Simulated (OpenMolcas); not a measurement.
**Run report: V³⁺, multiconfigurational calculation**

System: V³⁺, among 6 point charges of −1.1 e at 1.9 Å, trigonal antiprism (D3d), axial distortion 1.02, whose field is part of the energies.
Method: state-averaged SS-CASPT2, IPEA shift 0.25, imaginary shift 0.1 hartree, closed shells 3s 3p correlated, active space 2 electrons in the shell 3d, basis ANO-RCC-VDZP, DKH2 scalar Hamiltonian, spin-orbit coupling by RASSI with atomic mean-field integrals (OpenMolcas).

**Log (extracts)**
```
--- CASPT2 ---
Orbital specifications:
      -----------------------

      Symmetry species                           1   2
                                                ag  au
      Frozen orbitals                            2   3
      Inactive orbitals                          1   3
      Active orbitals                            5   0
      Secondary orbitals                         7  13
      Deleted orbitals                           0   0
      Number of basis functions                 15  19
Type of calculation                        SS-CASPT2
      Fock operator                              state-specific
      IPEA shift                                 0.25
      Real shift                                 0.00
      Imaginary shift                            0.10
      The input orbitals will be transformed to quasi-canonical
Reference energy:        -951.9068250134
      E2 (Non-variational):      -0.2096331050
      Shift correction:          -0.0000805170
      E2 (Variational):          -0.2097136220
      Total energy:            -952.1165386354
      Residual norm:              0.0000002666
      Reference weight:           0.96254
      Contributions to the CASPT2 correlation energy
      Active & Virtual Only:         -0.0036161406
      One Inactive Excited:          -0.0711895458
      Two Inactive Excited:          -0.1348274185
Reference energy:        -951.9068250079
      E2 (Non-variational):      -0.2092882826
      Shift correction:          -0.0000802386
      E2 (Variational):          -0.2093685213
      Total energy:            -952.1161935291
      Residual norm:              0.0000002767
      Reference weight:           0.96266
      Contributions to the CASPT2 correlation energy
      Active & Virtual Only:         -0.0036331324
      One Inactive Excited:          -0.0708300386
      Two Inactive Excited:          -0.1348251116
::    CASPT2 Root  1     Total energy:   -952.11653864
::    CASPT2 Root  2     Total energy:   -952.11619353
::    CASPT2 Root  3     Total energy:   -952.11547656
::    CASPT2 Root  4     Total energy:   -952.10260691
::    CASPT2 Root  5     Total energy:   -952.10290276
::    CASPT2 Root  6     Total energy:   -952.10229873
::    CASPT2 Root  7     Total energy:   -952.08008876
::    CASPT2 Root  8     Total energy:   -952.04394230
::    CASPT2 Root  9     Total energy:   -952.04372026
::    CASPT2 Root 10     Total energy:   -952.03998983
--- CASPT2 ---
Orbital specifications:
      -----------------------

      Symmetry species                           1   2
                                                ag  au
      Frozen orbitals                            2   3
      Inactive orbitals                          1   3
      Active orbitals                            5   0
      Secondary orbitals                         7  13
      Deleted orbitals                           0   0
      Number of basis functions                 15  19
Type of calculation                        SS-CASPT2
      Fock operator                              state-specific
      IPEA shift                                 0.25
      Real shift                                 0.00
      Imaginary shift                            0.10
      The input orbitals will be transformed to quasi-canonical
Reference energy:        -951.8406899973
      E2 (Non-variational):      -0.2224271610
      Shift correction:          -0.0001081321
      E2 (Variational):          -0.2225352931
      Total energy:            -952.0632252903
      Residual norm:              0.0000004055
      Reference weight:           0.95794
      Contributions to the CASPT2 correlation energy
      Active & Virtual Only:         -0.0087108122
      One Inactive Excited:          -0.0716028609
      Two Inactive Excited:          -0.1421134879
Reference energy:        -951.8406899897
      E2 (Non-variational):      -0.2221657120
      Shift correction:          -0.0001113220
      E2 (Variational):          -0.2222770340
      Total energy:            -952.0629670237
      Residual norm:              0.0000006426
      Reference weight:           0.95802
      Contributions to the CASPT2 correlation energy
      Active & Virtual Only:         -0.0087139255
      One Inactive Excited:          -0.0714675352
      Two Inactive Excited:          -0.1419842513
::    CASPT2 Root  1     Total energy:   -952.06322529
::    CASPT2 Root  2     Total energy:   -952.06296702
::    CASPT2 Root  3     Total energy:   -952.06208500
::    CASPT2 Root  4     Total energy:   -952.05764631
::    CASPT2 Root  5     Total energy:   -952.05775134
::    CASPT2 Root  6     Total energy:   -952.02584131
::    CASPT2 Root  7     Total energy:   -952.02437865
::    CASPT2 Root  8     Total energy:   -952.02414796
::    CASPT2 Root  9     Total energy:   -952.01540413
::    CASPT2 Root 10     Total energy:   -952.01523501
::    CASPT2 Root 11     Total energy:   -952.01431248
::    CASPT2 Root 12     Total energy:   -952.01597867
::    CASPT2 Root 13     Total energy:   -952.00480388
::    CASPT2 Root 14     Total energy:   -952.00498089
::    CASPT2 Root 15     Total energy:   -951.90104773
```

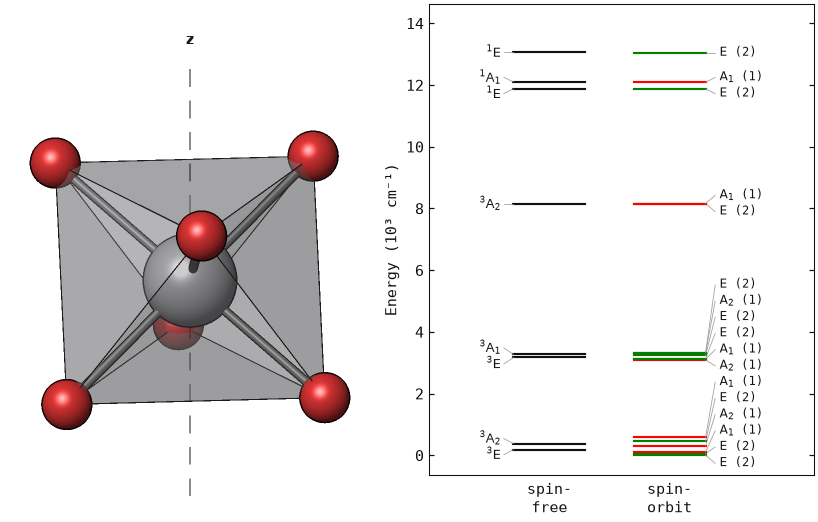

V³⁺ (3d²) among 6 point charges of −1.1 e at 1.9 Å, arranged as: trigonal antiprism (D3d), axial distortion 1.02, with its levels. Labels give the representation in O, Td, D4 or D3 as the site allows (double group for half-integer spin) where it could be assigned and, in brackets, the degeneracy; spin-free states, where drawn, share the zero of the spin-orbit levels. The ground level is E, doubly degenerate, 100 % from states of spin multiplicity 3. Its principal g values are 0.00, 0.00 and 0.88, easy-axis. The next level lies at 58 cm⁻¹ (E). The lowest spin-free state is ³E, from the free-ion F term; of the same spin there follow at 195 cm⁻¹ (³A₂), 2,990 cm⁻¹ (³E) and 3,090 cm⁻¹ (³A₁) above it.

**The input**
```
&GATEWAY
Coord
1

V 0.0 0.0 0.0
Basis=ANO-RCC-VDZP
Group=XYZ
NoMove
AngMom=0.0 0.0 0.0
AMFI
XField
3 Angstrom 0
0.000000 1.572018 1.067127 -1.100000
1.361408 -0.786009 1.067127 -1.100000
1.361408 0.786009 -1.067127 -1.100000
&SEWARD
&RASSCF
FileOrb=start.orb
Symmetry=1
Spin=3
nActEl=2 0 0
Inactive=3 6
Ras2=5 0
CIRoot=10 10 1
SDav=10
CIMx=300
Iter=120 100
PrWF=0.3
OrbListing=Nothing
MaxOrb=0
>>> COPY $Project.JobIph JOB001
&RASSCF
FileOrb=start.orb
Symmetry=1
Spin=1
nActEl=2 0 0
Inactive=3 6
Ras2=5 0
CIRoot=15 15 1
SDav=15
CIMx=300
Iter=120 100
PrWF=0.3
OrbListing=Nothing
MaxOrb=0
>>> COPY $Project.JobIph JOB002
&RASSI
NrOfJobIphs=2 10 15
1 2 3 4 5 6 7 8 9 10
1 2 3 4 5 6 7 8 9 10 11 12 13 14 15
IphNames
JOB001
JOB002
EJob
SpinOrbit
DIPRint=1.0
SOCoupling=1000.0
Subsets=2
Property=9
'ANGMOM' 1 'ANGMOM' 2 'ANGMOM' 3 'MLTPL  1' 1 'MLTPL  1' 2 'MLTPL  1' 3
'AMFI' 1 'AMFI' 2 'AMFI' 3
SOProperty=3
'ANGMOM' 1 'ANGMOM' 2 'ANGMOM' 3
>>> COPY JOB001 $Project.JobIph
&CASPT2
Multistate=10 1 2 3 4 5 6 7 8 9 10
NoMult
Frozen=2 3
IPEA=0.25
Imaginary=0.1
MaxIter=60
WThr=0.0 0.3 0.05
PrWF=0.5
NoMix
>>> COPY JOB002 $Project.JobIph
&CASPT2
Multistate=15 1 2 3 4 5 6 7 8 9 10 11 12 13 14 15
NoMult
Frozen=2 3
IPEA=0.25
Imaginary=0.1
MaxIter=60
WThr=0.0 0.3 0.05
PrWF=0.5
NoMix
```

The file start.orb holds starting orbitals from an earlier step. A driver script formed the levels outside the program, from RASSI's spin-orbit matrix and the CASPT2 energies (for multi-state variants, the effective Hamiltonian), averaged over the components of each term or state. The log and the time are those of the CASPT2 step.

Launched with:
```bash
OMP_NUM_THREADS=1 MOLCAS_MEM=1689 MOLCAS_PROJECT=a pymolcas a.inp > a.log  # once for each step of the input, in one work folder
```

**Key numbers**

- outcome: converged
- energy of the lowest spin-free term: −952.11637 hartree
- energy of the lowest spin-orbit level: −952.11719 hartree
- CASPT2 correlation energy: −0.2095 hartree
- largest spread among components of a term: 75.7 cm⁻¹
- lowest reference weight: 0.948
- hardware: 1 thread of Intel Xeon @ 2.50GHz (Skylake/Cascade Lake), 12 GiB of memory available, shared host
- wall time: 2.5 s

**Notes**

The components of ³E, which symmetry makes degenerate, are split by 76 cm⁻¹ in CASPT2, and those of 3 more by over 50 cm⁻¹. This is an artefact; the levels of such states rest on averages and are uncertain by about as much. Caveats: point charges lack covalency, field too small at true ligand charges.
